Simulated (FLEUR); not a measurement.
System: CoW₃, space group Pm-3m (No. 221).

The given structure:
```
CELL_PARAMETERS angstrom
3.90735 0.00000 0.00000
0.00000 3.90735 0.00000
0.00000 0.00000 3.90735
ATOMIC_POSITIONS crystal
W 0.50000 0.50000 0.00000
W 0.50000 0.00000 0.50000
W 0.00000 0.50000 0.50000
Co 0.00000 0.00000 0.00000
```

Computed with FLEUR MaX-R8.1 (later development tree): all-electron LAPW DFT, collinear spins; energies at scaled volumes of the given cell, shape and fractions fixed, counted from the fit's minimum, third-order Birch-Murnaghan fit. Level: PBEsol, collinear spin.

| setting | value |
| --- | --- |
| k mesh | 7×7×7 |
| occupations | Fermi–Dirac |
| smearing width | 0.05 eV |
| potentials | all electron |
| program settings | basis FLAPW, kmax 4.19 1/bohr |

Describe the result: the energy against volume. The volume takes the values 14.02, 14.32, 14.62, 14.91, 15.21, 15.51, 15.81 Å³/atom.

A third-order Birch–Murnaghan fit gives V0 = 14.36 Å³/atom, B0 = 300 GPa and B′ = 4.3. The energy is 8 meV/atom at volume 14.02 Å³/atom and 115 meV/atom at 15.81 Å³/atom; the lowest computed point is at volume 14.32 Å³/atom (0 meV/atom).

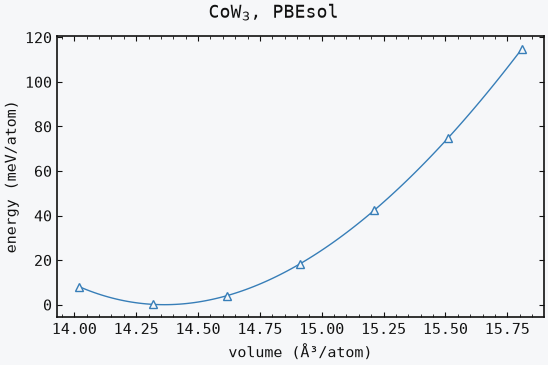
